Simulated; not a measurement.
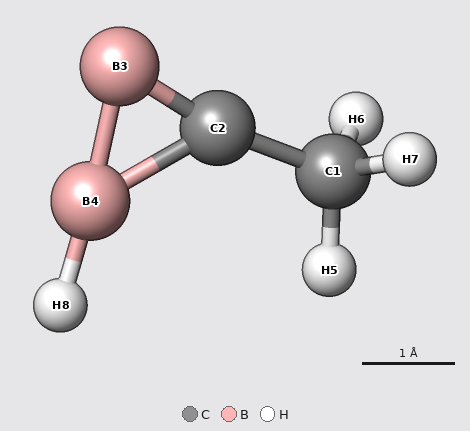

Fig. 1: The structure as given in the input (ball-and-stick view, seen at a tilt; atoms are numbered from 1 in the order of the input). Bond lengths as drawn: B–B 1.53 Å, B–C 1.39 to 1.63 Å, B–H 1.20 Å, C–C 1.47 Å and C–H 1.11 Å.

Geometry relaxation, with input and output: C$_{2}$H$_{4}$B$_{2}$

System: C$_{2}$H$_{4}$B$_{2}$.
Method: RKS PBE0-D4/def2-TZVP.

Figures and captions count atoms from 1; the log counts them from 0 in places.

Input file:
```yaml
crystal:
  periodic: [false, false, false]
  atoms:
    - {symbol: C, position_ang: [-0.258079, 1.005756, -0.320269]}
    - {symbol: C, position_ang: [0.540542, -0.045000, 0.335044]}
    - {symbol: B, position_ang: [1.449684, -0.846282, 1.016737]}
    - {symbol: B, position_ang: [0.279605, -1.653358, 0.438791]}
    - {symbol: H, position_ang: [-1.169341, 0.599109, -0.806618]}
    - {symbol: H, position_ang: [-0.579253, 1.771478, 0.417251]}
    - {symbol: H, position_ang: [0.340110, 1.524642, -1.098952]}
    - {symbol: H, position_ang: [-0.603269, -2.356344, 0.018016]}
basis:
  gaussian: {orbitals: def2-TZVP}
hamiltonian: {xc: pbe0, dispersion: d4}
relax: {f_tol: 0.005, max_steps: 200}
```

Machine: 2 threads of Arm Neoverse V2, 95 GiB of memory available, shared host.

Command:
```bash
dft run in.yaml --threads 2 --pin off --events-out ev --progress --plain --max-ram 4352MiB
```

What the program printed:
```
Functional definition: PBE0
  name "PBE0"
  cite "Adamo & Barone, J. Chem. Phys. 110, 6158 (1999) doi:10.1063/1.478522"
  cite "Perdew, Burke & Ernzerhof, Phys. Rev. Lett. 77, 3865 (1996) doi:10.1103/PhysRevLett.77.3865"
  parent pbe
  parameter a = 0.25
  parameter kappa = 0.804
  parameter beta = 0.06672455060314922
  exchange = (1 - a)*pbe_x(kappa = kappa, mu = beta*pi^2/3) + a*exact_x
  correlation = pbe_c(beta = beta)
874 factors; their error is unknown
mean field evaluation 1: about -3476.5139 eV, gradient 5.7e1 eV
mean field evaluation 2: about -3463.0910 eV, gradient 8.5e1 eV
mean field evaluation 4: about -3484.8086 eV, gradient 4.5e0 eV
mean field evaluation 8: about -3484.8638 eV, gradient 1.3e-1 eV
mean field evaluation 16: about -3484.8607 eV, gradient 6.9e-5 eV
mean field -3484.86069719 eV, -128.0662684983 hartree, gradient 1.8e-5 eV, S^2 0.000000; 0 other end points of the search recorded, 0 dependent functions left out
the calculation of the forces begins
reference -3484.86072809 eV, -128.0662696339 hartree; 13, 13 occupied and 135, 135 virtual orbitals, 874 factors
relax step   1: F+E_penalty+E_count = -3484.97097836 eV  Δ(F+E_penalty+E_count) = +0.000e0 eV  max|allowed force component| = 1.177e0 eV/Å  Δτ_max = 0.0000 Å  (29 SCF iters, accepted)
these checks for a lower state are left out or cut short: starts, cluster_reference, orbital_swaps, neighbouring_geometries, increment
874 factors; their error is unknown
mean field -3484.90112864 eV, -128.0677543268 hartree, gradient 9.1e-6 eV, S^2 0.000000; 0 other end points of the search recorded, 0 dependent functions left out
the calculation of the forces begins
reference -3484.90115945 eV, -128.0677554590 hartree; 13, 13 occupied and 135, 135 virtual orbitals, 874 factors
relax step   2: F+E_penalty+E_count = -3485.01180264 eV  Δ(F+E_penalty+E_count) = -4.082e-2 eV  max|allowed force component| = 4.794e-1 eV/Å  Δτ_max = 0.0222 Å  (34 SCF iters, accepted)
these checks for a lower state are left out or cut short: starts, cluster_reference, orbital_swaps, neighbouring_geometries, increment
874 factors; their error is unknown
mean field evaluation 32: about -3484.9066 eV, gradient 8.9e-6 eV
mean field -3484.90656774 eV, -128.0679542100 hartree, gradient 8.9e-6 eV, S^2 0.000000; 0 other end points of the search recorded, 0 dependent functions left out
the calculation of the forces begins
reference -3484.90659850 eV, -128.0679553403 hartree; 13, 13 occupied and 135, 135 virtual orbitals, 874 factors
relax step   3: F+E_penalty+E_count = -3485.01743605 eV  Δ(F+E_penalty+E_count) = -5.633e-3 eV  max|allowed force component| = 1.750e-2 eV/Å  Δτ_max = 0.0116 Å  (34 SCF iters, accepted)
these checks for a lower state are left out or cut short: starts, cluster_reference, orbital_swaps, neighbouring_geometries, increment
874 factors; their error is unknown
mean field -3484.90658911 eV, -128.0679549953 hartree, gradient 8.8e-6 eV, S^2 0.000000; 0 other end points of the search recorded, 0 dependent functions left out
the calculation of the forces begins
reference -3484.90661987 eV, -128.0679561256 hartree; 13, 13 occupied and 135, 135 virtual orbitals, 874 factors
relax step   4: F+E_penalty+E_count = -3485.01746193 eV  Δ(F+E_penalty+E_count) = -2.588e-5 eV  max|allowed force component| = 7.267e-3 eV/Å  Δτ_max = 0.0017 Å  (34 SCF iters, accepted)
these checks for a lower state are left out or cut short: starts, cluster_reference, orbital_swaps, neighbouring_geometries, increment
874 factors; their error is unknown
mean field -3484.90659299 eV, -128.0679551380 hartree, gradient 8.8e-6 eV, S^2 0.000000; 0 other end points of the search recorded, 0 dependent functions left out
the calculation of the forces begins
reference -3484.90662375 eV, -128.0679562681 hartree; 13, 13 occupied and 135, 135 virtual orbitals, 874 factors
relax step   5: F+E_penalty+E_count = -3485.01747482 eV  Δ(F+E_penalty+E_count) = -1.289e-5 eV  max|allowed force component| = 5.629e-3 eV/Å  Δτ_max = 0.0025 Å  (35 SCF iters, accepted)
these checks for a lower state are left out or cut short: starts, cluster_reference, orbital_swaps, neighbouring_geometries, increment
874 factors; their error is unknown
mean field -3484.90659469 eV, -128.0679552003 hartree, gradient 8.8e-6 eV, S^2 0.000000; 0 other end points of the search recorded, 0 dependent functions left out
the calculation of the forces begins
reference -3484.90662544 eV, -128.0679563305 hartree; 13, 13 occupied and 135, 135 virtual orbitals, 874 factors
relax step   6: F+E_penalty+E_count = -3485.01747317 eV  Δ(F+E_penalty+E_count) = +1.652e-6 eV  max|allowed force component| = 8.328e-3 eV/Å  Δτ_max = 0.0006 Å  (35 SCF iters, rejected (line search))
these checks for a lower state are left out or cut short: starts, cluster_reference, orbital_swaps, neighbouring_geometries, increment
874 factors; their error is unknown
mean field -3484.90659332 eV, -128.0679551498 hartree, gradient 8.8e-6 eV, S^2 0.000000; 0 other end points of the search recorded, 0 dependent functions left out
the calculation of the forces begins
reference -3484.90662407 eV, -128.0679562800 hartree; 13, 13 occupied and 135, 135 virtual orbitals, 874 factors
relax step   7: F+E_penalty+E_count = -3485.01747668 eV  Δ(F+E_penalty+E_count) = -1.859e-6 eV  max|allowed force component| = 7.736e-4 eV/Å  Δτ_max = 0.0003 Å  (34 SCF iters, accepted)
874 factors; their error is unknown
mean field evaluation 64: about -3484.9066 eV, gradient 1.3e-4 eV
```

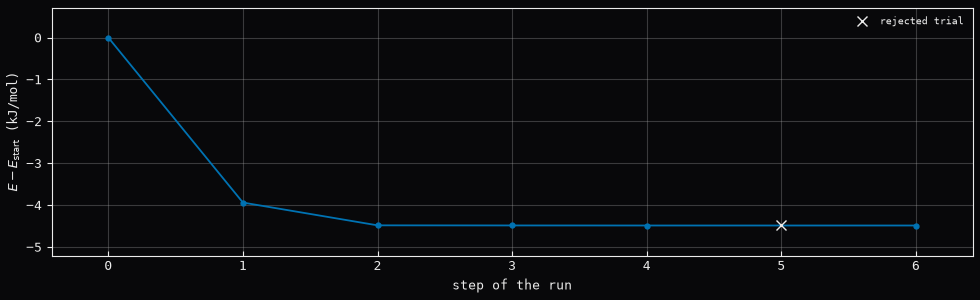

Fig. 2: Progress of the relaxation, step by step (the first geometry is step 0 here and step 1 in the log).

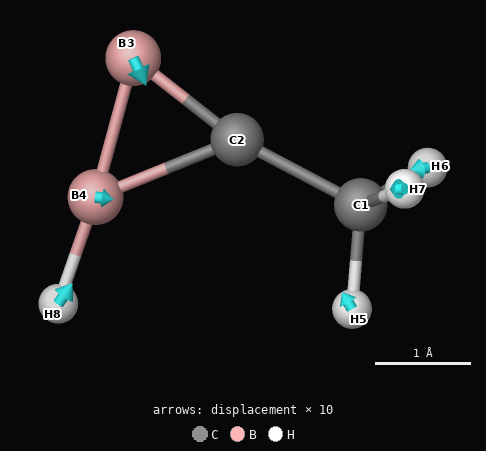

Fig. 3: The starting structure with the displacements as teal arrows, magnified 10 times (ball-and-stick view, seen on its broad side). The two geometries are laid on each other by the best rigid fit. Over 6 geometry steps the energy falls by 4.49 kJ/mol. Largest force component: 1.2 eV/Å at the start, 0.00077 eV/Å at the end. The line search rejected the trial step at point 5 (counted from 0) and went back. The atom that moves furthest after the best rigid fit is B3 (0.032 Å). Largest moves by element: B 0.032 Å, H 0.027 Å, C 0.005 Å. Among the contacts that change: B3–B4 1.534 → 1.507 Å, C2–B3 1.390 → 1.366 Å, B4–H8 1.204 → 1.183 Å, C1–H5 1.110 → 1.093 Å. (Atoms are counted from 1 in the order of the input.)

```
mean field -3484.90659332 eV, -128.0679551498 hartree, gradient 8.8e-6 eV, S^2 0.000000; 1 other end points of the search recorded, 0 dependent functions left out
the calculation of the forces begins
reference -3484.90662407 eV, -128.0679562800 hartree; 13, 13 occupied and 135, 135 virtual orbitals, 874 factors
Total energy: -3485.01750743 eV, -128.0720311683 hartree
Atom 0 at    -0.257114     1.001516    -0.318990 Å, force     0.000146    -0.000139     0.000113 eV/Å
Atom 1 at     0.536584    -0.044419     0.332561 Å, force     0.000441     0.000567     0.000172 eV/Å
Atom 2 at     1.422579    -0.841594     0.999561 Å, force    -0.000341    -0.000551    -0.000115 eV/Å
Atom 3 at     0.274230    -1.635927     0.432686 Å, force     0.000147     0.000099     0.000074 eV/Å
Atom 4 at    -1.152485     0.594394    -0.795603 Å, force     0.000370    -0.000611     0.000326 eV/Å
Atom 5 at    -0.571662     1.752612     0.410687 Å, force    -0.000224    -0.000086    -0.000282 eV/Å
Atom 6 at     0.335306     1.509065    -1.085116 Å, force    -0.000362    -0.000052    -0.000053 eV/Å
Atom 7 at    -0.587439    -2.335645     0.024215 Å, force    -0.000176     0.000774    -0.000235 eV/Å
Dipole moment:    -0.219942     0.294466    -0.181305 e Å
```

Trajectory as extended XYZ (Å, eV, eV/Å), 7 frames, from step=1 to step=7:
```
8
Properties=species:S:1:pos:R:3:forces:R:3 step=1 energy=-3484.97098
C    -0.2581    1.0058   -0.3203   -0.1634   0.2794  -0.1446
C     0.5405   -0.0450    0.3350    0.4731  -0.6331   0.3899
B     1.4497   -0.8463    1.0167   -1.1766   0.2456  -0.7534
B     0.2796   -1.6534    0.4388    0.1132   0.3548   0.0109
H    -1.1693    0.5991   -0.8066    0.4606   0.1545   0.2541
H    -0.5793    1.7715    0.4173    0.1668  -0.3908  -0.3412
H     0.3401    1.5246   -1.0990   -0.2733  -0.2726   0.3846
H    -0.6033   -2.3563    0.0180    0.3997   0.2621   0.1996
8
Properties=species:S:1:pos:R:3:forces:R:3 step=2 energy=-3485.01180
C    -0.2567    1.0041   -0.3192   -0.0734   0.0808  -0.0577
C     0.5361   -0.0447    0.3323    0.1950  -0.2453   0.1582
B     1.4316   -0.8412    1.0050   -0.4794   0.0283  -0.2953
B     0.2742   -1.6430    0.4338    0.1440   0.2064   0.0537
H    -1.1566    0.5969   -0.7985    0.1299   0.0525   0.0702
H    -0.5738    1.7593    0.4126    0.0528  -0.1164  -0.0998
H     0.3369    1.5147   -1.0894   -0.0784  -0.0812   0.1165
H    -0.5917   -2.3462    0.0234    0.1095   0.0749   0.0542
8
Properties=species:S:1:pos:R:3:forces:R:3 step=3 energy=-3485.01744
C    -0.2570    1.0023   -0.3191   -0.0146  -0.0075  -0.0076
C     0.5347   -0.0453    0.3316    0.0175   0.0088   0.0092
B     1.4216   -0.8412    0.9989    0.0073   0.0070   0.0033
B     0.2741   -1.6365    0.4327   -0.0064  -0.0146  -0.0015
H    -1.1529    0.5971   -0.7963   -0.0019  -0.0013  -0.0009
H    -0.5709    1.7531    0.4109   -0.0004   0.0043   0.0060
H     0.3359    1.5096   -1.0847    0.0056   0.0027  -0.0040
H    -0.5855   -2.3393    0.0260   -0.0071   0.0007  -0.0044
8
Properties=species:S:1:pos:R:3:forces:R:3 step=4 energy=-3485.01746
C    -0.2571    1.0020   -0.3191   -0.0064  -0.0014  -0.0036
C     0.5355   -0.0450    0.3320    0.0072   0.0073   0.0032
B     1.4222   -0.8411    0.9993   -0.0031  -0.0044  -0.0011
B     0.2741   -1.6363    0.4327    0.0028  -0.0035   0.0023
H    -1.1529    0.5961   -0.7961    0.0005  -0.0008   0.0004
H    -0.5712    1.7529    0.4109    0.0002   0.0002   0.0004
H     0.3358    1.5094   -1.0849    0.0004   0.0002  -0.0001
H    -0.5864   -2.3380    0.0252   -0.0016   0.0026  -0.0014
8
Properties=species:S:1:pos:R:3:forces:R:3 step=5 energy=-3485.01748
C    -0.2572    1.0015   -0.3190    0.0015   0.0002   0.0009
C     0.5364   -0.0446    0.3325    0.0023   0.0025   0.0010
B     1.4227   -0.8415    0.9996   -0.0056  -0.0022  -0.0031
B     0.2742   -1.6359    0.4327    0.0023  -0.0001   0.0014
H    -1.1526    0.5946   -0.7957    0.0003  -0.0006   0.0003
H    -0.5716    1.7526    0.4108   -0.0001  -0.0009  -0.0015
H     0.3354    1.5091   -1.0851   -0.0015  -0.0005   0.0008
H    -0.5874   -2.3359    0.0243    0.0008   0.0015   0.0002
8
Properties=species:S:1:pos:R:3:forces:R:3 step=6 energy=-3485.01747 accepted=F
C    -0.2571    1.0017   -0.3190   -0.0016   0.0031  -0.0015
C     0.5365   -0.0442    0.3325   -0.0016  -0.0083   0.0004
B     1.4223   -0.8416    0.9994    0.0019  -0.0003   0.0012
B     0.2742   -1.6362    0.4327    0.0007   0.0049  -0.0004
H    -1.1525    0.5948   -0.7957    0.0010  -0.0012   0.0008
H    -0.5716    1.7528    0.4107    0.0001  -0.0004  -0.0006
H     0.3354    1.5092   -1.0851   -0.0005  -0.0002   0.0004
H    -0.5872   -2.3365    0.0245    0.0000   0.0023  -0.0004
8
Properties=species:S:1:pos:R:3:forces:R:3 step=7 energy=-3485.01748
C    -0.2571    1.0015   -0.3190    0.0001  -0.0001   0.0001
C     0.5366   -0.0444    0.3326    0.0004   0.0006   0.0002
B     1.4226   -0.8416    0.9996   -0.0003  -0.0006  -0.0001
B     0.2742   -1.6359    0.4327    0.0001   0.0001   0.0001
H    -1.1525    0.5944   -0.7956    0.0004  -0.0006   0.0003
H    -0.5717    1.7526    0.4107   -0.0002  -0.0001  -0.0003
H     0.3353    1.5091   -1.0851   -0.0004  -0.0001  -0.0001
H    -0.5874   -2.3356    0.0242   -0.0002   0.0008  -0.0002
```

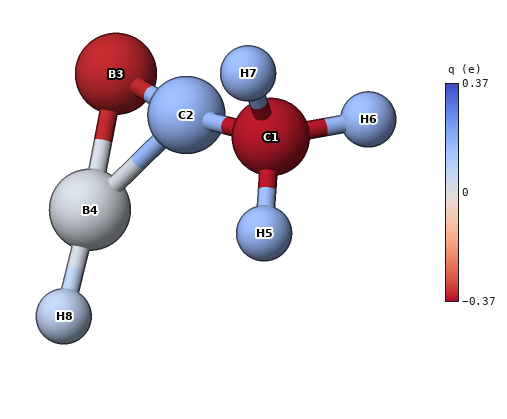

Fig. 4: Mulliken charges, as the colour of each atom (ball-and-stick view, seen at a tilt; atoms are numbered from 1 in the order of the input). By element: C −0.36 to +0.15, B −0.34 to +0.02 and H +0.07 to +0.15 e.

Summary:

| quantity | value |
| --- | --- |
| outcome | converged |
| total energy | −3485.0175 eV |
| mean-field energy | −3484.9066 eV |
| dispersion energy | −0.1109 eV |
| SCF solution under orbital rotations | stable |
| largest force (length of the vector) at the end | 0.001 eV/Å |
| dipole moment | 1.97 D |
| wall time | 18 s (CPU time 33 s) |
| peak memory | 0.25 GiB |
